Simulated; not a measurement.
Single-point calculation, with input and output: BAs

- system: BAs (P1, 8 atoms in the cell)
- method: DFT LDA, scalar-relativistic, plane waves, PAW, no spin polarisation

The structure derives from an entry of the Crystallography Open Database. It belongs to a series of runs on one base structure; here: all atoms moved at random (sigma 0.1 A a component), cell strained at random (sigma 0.05). Figures and captions count atoms from 1; the log counts them from 0 in places.

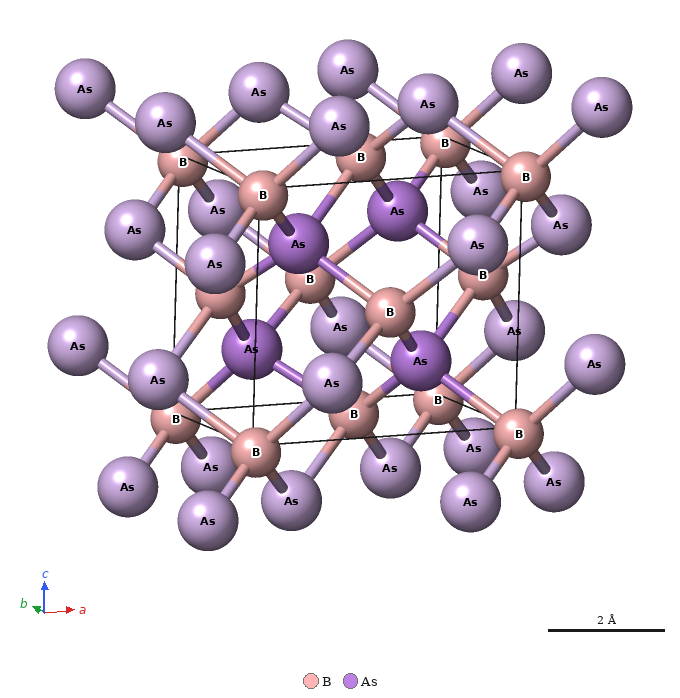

Figure 1. The structure as given in the input (ball-and-stick view of the cell of the calculation, seen slightly off an axis; neighbours outside the cell are drawn fainter). An atom can appear more than once, as a periodic image. Near neighbours in the periodic cell (some may lie outside the picture): B has 4 As at 1.79 to 2.28 Å; As has 4 B at 1.79 to 2.28 Å.

**The input**
```yaml
crystal:
  lattice:
    - [4.6660145083, 0.1711689885, -0.1142772908]
    - [-0.1711689885, -4.9687786158, 0.2277430387]
    - [0.1142772908, 0.2277430387, -4.5641207757]
  atoms:
    - { symbol: B, position: [0.0084982391, 0.4753963879, 0.5279700699] }
    - { symbol: B, position: [0.5146130975, 0.0110089437, 0.4800301497] }
    - { symbol: B, position: [0.5397186098, 0.5072275622, 0.0173487708] }
    - { symbol: B, position: [0.0096634542, -0.0117109188, -0.0251048433] }
    - { symbol: As, position: [0.762781716, 0.7579089167, 0.7578121804] }
    - { symbol: As, position: [0.2341250978, 0.2581946617, 0.7356021947] }
    - { symbol: As, position: [0.2233231822, 0.7627275621, 0.2587232864] }
    - { symbol: As, position: [0.7072766034, 0.2392468845, 0.2476181914] }
basis:
  ecutwfc: 420
kpoints:
  mp_grid: { grid: [6, 6, 6] }
hamiltonian:
  xc: lda
scf:
  occupations: { method: gaussian, width: 0.05 }
output:
  forces: true
  stress: true
  eigenvalues: true
  write_density: true
  write_potential: true
  elf: true
  volumetric_format: npy
```

Run as:
```bash
dft run input.yaml --threads 2 --pin off --max-ram 5120MiB --backend cpu --events-out ev --progress --plain --runs-dir out
```

**The program's output**
```
Engine: dft, x86_64-unknown-linux-gnu
Pseudopotentials: kind: paw
Pseudopotential: B, paw, valence charge 3, recommended cutoff 420 eV (normal), B.paw
Pseudopotential: As, paw, valence charge 15, recommended cutoff 420 eV (normal), As.paw
Functional definition: SPW92
  exchange = slater_x
  correlation = pw_c
Crystal: 8 atoms, lattice volume = 105.385 Å³
Basis set: ecut = 420 eV, 2063 PW (Γ)
Bands: 44, of which v1, the nominal top of the filled ones, is band 36 counted from 1 (35 counted from 0)
Symmetry: 1 space group operations
Space group: P1 (ITA 1), of the structure as read, at distance tolerance 4.7e-5 Å
k-points: 112 of 216 (time reversal used)
Non-local potential: B, projectors of the file, l = 0: 2, l = 1: 2, l = 2: 1
Non-local potential: As, projectors of the file, l = 0: 2, l = 1: 2, l = 2: 3, l = 3: 1
PAW form: soft (Blöchl's): semilocal exchange-correlation on the pseudo side does not see the compensation charge
PAW frozen core: B, regenerated for the run's functional, and the local potential with it (the file was generated under x = pbe(κ = 0.804, μ = 0.2195149727645171), c = pbe(β = 0.06672455060314922))
PAW frozen core: As, regenerated for the run's functional, and the local potential with it (the file was generated under x = pbe(κ = 0.804, μ = 0.2195149727645171), c = pbe(β = 0.06672455060314922))
PAW one-centre angular grid: B, 110 points (default); XC on 64 Gauss nodes
PAW one-centre angular grid: As, 590 points (default); XC on 64 Gauss nodes
Initial density: superposition of atomic densities (neutral atoms: chi_scale 0, normalization atom), corrected by the library's trained network
Initial wavefunctions: pseudopotential atomic-orbital guess
Functional: x = slater, c = lda
SCF iter   1: F=—  HF=-19691.023970 eV  |F-HF|=—  |Δ(HF+E_count)|=         —  Δρ=7.23e-3  dr2=5.24e-2  ethr=1.77e-3  ⟨swp⟩=6.3  Hψ=18694  notcnv=0  defer=25
preconditioner: auto → Kerker (q_TF=auto, 2.560 Å⁻¹)  [metal: Δε(μ)=0.018 eV  Ē_g=10.326 eV  σ=0.050 eV  W_gap=0.20  n_scr=28 (ndim 8)  ℏωp=20.5 eV  f_vac=0.000  D(μ)=0.83/eV (n_scr^D=0)]
SCF iter   2: F=—  HF=-19691.010668 eV  |F-HF|=—  |Δ(HF+E_count)|=   1.33e-2  Δρ=3.68e-3  dr2=1.36e-2  ethr=7.27e-5  ⟨swp⟩=1.3  Hψ=5926  notcnv=0  defer=84
SCF iter   3: F=—  HF=-19691.006139 eV  |F-HF|=—  |Δ(HF+E_count)|=   4.53e-3  Δρ=6.01e-4  dr2=4.02e-4  ethr=1.89e-5  ⟨swp⟩=2.0  Hψ=6410  notcnv=0  defer=84
SCF iter   4: F=—  HF=-19691.005993 eV  |F-HF|=—  |Δ(HF+E_count)|=   1.46e-4  Δρ=1.28e-4  dr2=2.86e-5  ethr=5.58e-7  ⟨swp⟩=2.0  Hψ=8676  notcnv=0  defer=84
SCF iter   5: F=—  HF=-19691.005980 eV  |F-HF|=—  |Δ(HF+E_count)|=   1.38e-5  Δρ=6.54e-5  dr2=8.86e-6  ethr=3.97e-8  ⟨swp⟩=2.0  Hψ=8677  notcnv=0  defer=84
SCF iter   6: F=—  HF=-19691.005977 eV  |F-HF|=—  |Δ(HF+E_count)|=   2.67e-6  Δρ=2.53e-5  dr2=1.67e-6  ethr=1.23e-8  ⟨swp⟩=2.0  Hψ=8647  notcnv=0  defer=84
SCF iter   7: F=-19691.005977 eV  HF=-19691.005977 eV  |F-HF|=4.47e-8  |Δ(HF+E_count)|=   3.71e-7  Δρ=5.86e-6  dr2=8.46e-8  ethr=1.39e-10  ⟨swp⟩=11.2  Hψ=32253  notcnv=0
SCF 1 converged in 7 iterations: F = -19691.005977 eV  dr2 = 8.46e-8
  greatest PAW one-centre occupation: 0.999 electrons in one spin orbital (limit 2), on the As atom at site 7 (counted from 0), in its partial waves of l = 2
```

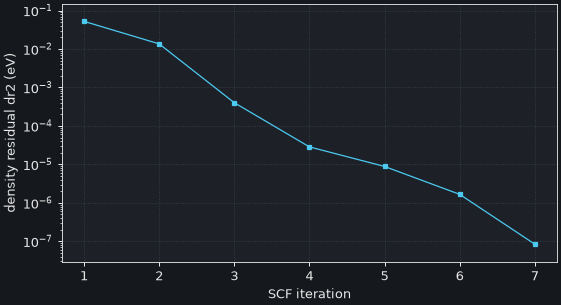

Figure 2. Convergence of the self-consistent field: density residual dr2 against the SCF iteration. The residual falls at every step.

```
SCF converged after 7 iterations
Free energy (F): -19691.005977 eV
Harris-Foulkes:  -19691.005977 eV  (|F-HF|=4.47e-8)
Internal energy: -19691.004897 eV  (E = F + TS)
E sigma→0 (E₀):  -19691.005437 eV
Entropy (-TS):   -0.001079 eV (-0.135 meV/atom)
Fermi energy:    11.713090 eV
--- Per-component energies (eV) ---
  E_band       = -833.791231
  E_kinetic    = 617.398393
  E_local      = -6731.305336  (includes V_loc(G=0)·N_el)
  E_nonlocal   = -2606.905091
  E_hartree    = 3737.797829
  E_xc         = -446.580166
  E_vxc        = -474.491967  (∫ρ·V_xc dr)
  E_paw        = -7310.855629  (= ΣΔE_a)
  E_vpaw       = 885.913369  (= ΣTr[D̂ρ^β])
  E_aug_tail   = 0.000023  (compensation charges beyond the density's cutoff)
  E_ewald      = -6959.039179
  E_core_change = 8.484257  (= ΣΔE_core)
  E_smearing   = -0.001079  (= −TS)
  E_closure    = 0.000000  (closes the sum)
  Σ components = -19691.005977   (vs F -19691.005977, Δ=0.00e0)
--- Forces (eV/Å), atoms counted from 1 ---
  atom   1  B     -1.91963766    -1.76754295     2.51268219
  atom   2  B     -2.94605743     2.67201528    -3.07555854
  atom   3  B     -3.23922331    -0.36878355     0.60455228
  atom   4  B      0.87422403    -2.42192898    -2.77850414
  atom   5  As    -2.06019748     2.10933629     2.06030215
  atom   6  As     2.83638246     0.65078974    -1.97337572
  atom   7  As     1.49984176     1.60520687     0.68270807
  atom   8  As     4.95465420    -2.47910277     1.96718014
  max |Σ_I F_I| component: 1.36e-5 eV/Å
--- Stress (GPa, compression-positive) ---
        5.822197     -13.397581       7.158215
      -13.397581      -2.311688       6.032927
        7.158214       6.032927      12.629328
  P = ⅓ Tr σ = 5.3799 GPa (53.799 kbar)
--- Band table (eV; the first three rows and the last of 112) ---
  k-point 0: bands = ["-24.7020", "-24.6814", "-24.6751", "-24.6614", "-24.6550", "-24.6538", "-24.6428", "-24.6364", "-24.6264", "-24.6211", "-24.6143", "-24.6100", "-24.6086", "-24.6010", "-24.5945", "-24.5167", "-24.5096", "-24.5075", "-24.4980", "-24.4909", "-4.4263", "-0.6883", "-0.0761", "0.2658", "2.3698", "3.1226", "3.2321", "5.9817", "6.4986", "7.1697", "7.4360", "7.9184", "8.3457", "10.0228", "11.0645", "11.4421", "11.7153", "12.1271", "12.7196", "13.1378", "13.4792", "13.9216", "14.1673", "14.8396"]
  k-point 1: bands = ["-24.7016", "-24.6806", "-24.6749", "-24.6612", "-24.6549", "-24.6538", "-24.6428", "-24.6365", "-24.6266", "-24.6211", "-24.6145", "-24.6101", "-24.6088", "-24.6011", "-24.5945", "-24.5170", "-24.5097", "-24.5076", "-24.4981", "-24.4909", "-4.2608", "-0.9121", "-0.3141", "0.1451", "2.4745", "3.0641", "4.2079", "5.7489", "6.5374", "6.8738", "7.3999", "7.5179", "7.9313", "9.3912", "10.8621", "11.5483", "11.8730", "12.1182", "12.9273", "13.3428", "14.2069", "14.3576", "14.9987", "15.1220"]
  k-point 2: bands = ["-24.7010", "-24.6791", "-24.6746", "-24.6609", "-24.6546", "-24.6537", "-24.6430", "-24.6365", "-24.6269", "-24.6212", "-24.6150", "-24.6102", "-24.6091", "-24.6011", "-24.5946", "-24.5176", "-24.5100", "-24.5078", "-24.4983", "-24.4910", "-3.7709", "-1.9264", "-0.2635", "0.1170", "2.7960", "3.2201", "5.3371", "5.7634", "6.0534", "6.4826", "6.8457", "7.3703", "8.0972", "8.3237", "9.8509", "10.3691", "11.9083", "13.0377", "13.7714", "14.3349", "15.2485", "15.7350", "16.6056", "16.9486"]
  k-point 111: bands = ["-24.7011", "-24.6792", "-24.6746", "-24.6619", "-24.6557", "-24.6533", "-24.6423", "-24.6356", "-24.6268", "-24.6225", "-24.6150", "-24.6099", "-24.6086", "-24.6007", "-24.5949", "-24.5174", "-24.5099", "-24.5079", "-24.4980", "-24.4905", "-2.2122", "-1.4377", "-1.2853", "-0.8393", "1.9725", "2.3550", "2.5988", "2.8906", "7.9020", "8.2915", "9.1753", "9.3808", "9.8946", "10.3382", "10.5440", "11.1100", "12.6621", "13.2602", "13.6604", "14.9519", "15.1879", "15.3342", "15.5558", "16.5166"]
```

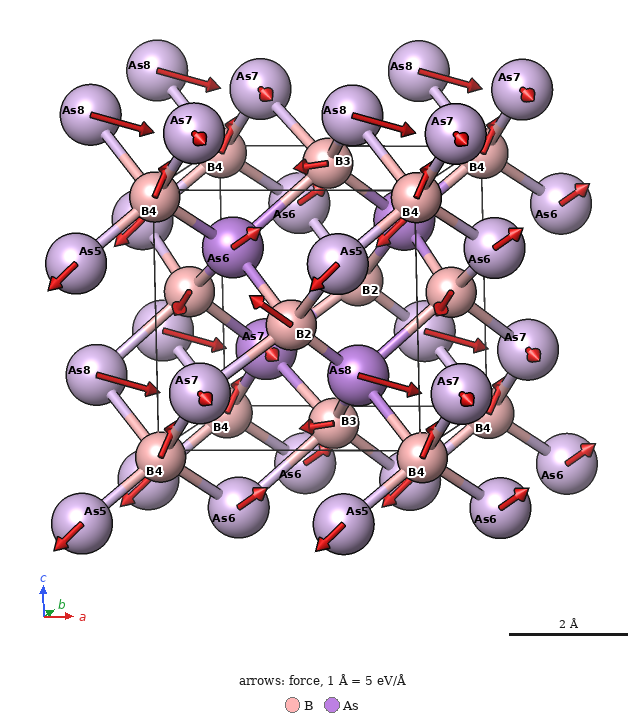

Figure 3. Forces on the atoms as red arrows (ball-and-stick view of the cell of the calculation, seen slightly off an axis; neighbours outside the cell are drawn fainter; atoms are numbered from 1 in the order of the input). The largest act on As8 (5.88 eV/Å); B2 (5.03 eV/Å); B4 (3.79 eV/Å); B1 (3.62 eV/Å), among others. The geometry is not a stationary point of this energy.

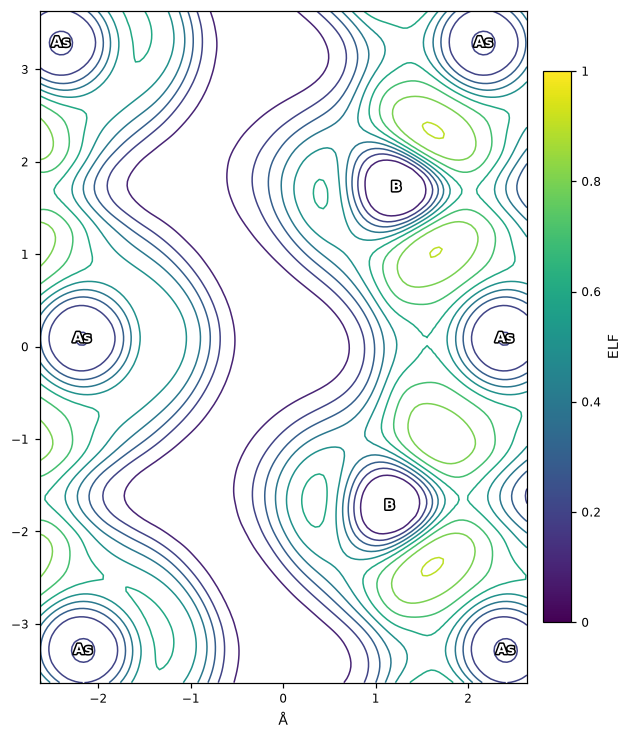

Figure 4. Electron localisation function on the (011) plane of the conventional cell. Atoms in the plane: B and As. B–As (2.01 Å): the ELF peaks at about 0.90 between the atoms (localised, shared-pair bonding). In a PAW calculation such maps are meaningful between the atoms, not at the nuclei.

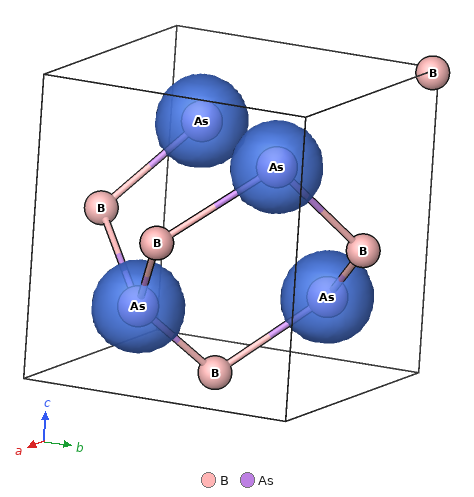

Figure 5. Isosurface of the valence charge density (pseudo) at 1.5 e/Å³ (blue), seen at an oblique angle. Sticks mark near contacts. The outline is the cell set on symmetry axes. At this value the density breaks into separate islands; it holds about 55 % of the electrons treated as valence. It is pinched off along the B–As (1.79 Å), B–As (1.91 Å), B–As (2.00 Å) and B–As (2.05 Å) contacts. On the grid the lowest density along these lines, outside the cores, is 1.1 e/Å³ (B–As, 1.79 Å), 0.94 e/Å³ (B–As, 1.91 Å), 0.8 e/Å³ (B–As, 2.00 Å) and 0.76 e/Å³ (B–As, 2.05 Å).

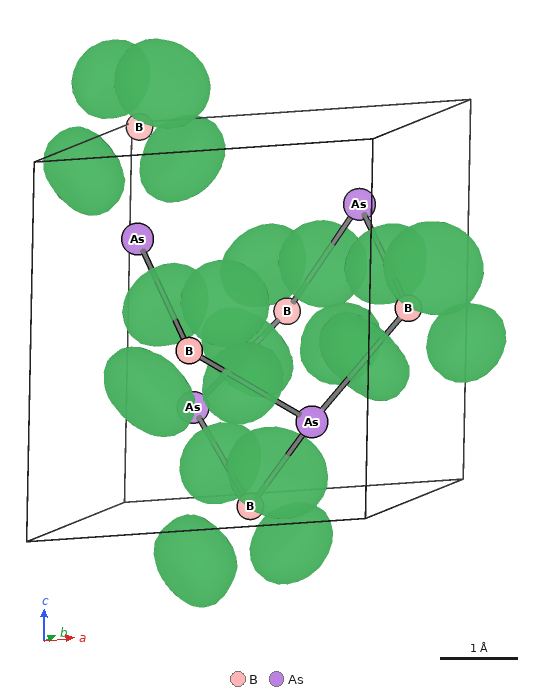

Figure 6. Isosurface of the ELF at 0.7 (green), seen slightly off an axis. Core shells and regions of very low density are left out. Sticks mark near contacts. The outline is the cell set on symmetry axes. The ELF exceeds this value in 16 regions between bonded As–B atoms (shared pairs), counted in one cell of 8 atoms.

**Summary**

```csv
quantity,value
outcome,converged
space group (tolerance 0.01 Å),P1 (1)
electrons treated,72
free energy,−19691.0060 eV
Fermi energy,11.713 eV
gap on the k-point mesh,none (metallic)
pressure,5.38 GPa
largest force (length of the vector),5.879 eV/Å
hardware,"2 threads of Intel Xeon (Sapphire Rapids), 32 GiB of memory available, shared host"
wall time,19 s (CPU time 37 s)
peak memory,0.64 GiB
```
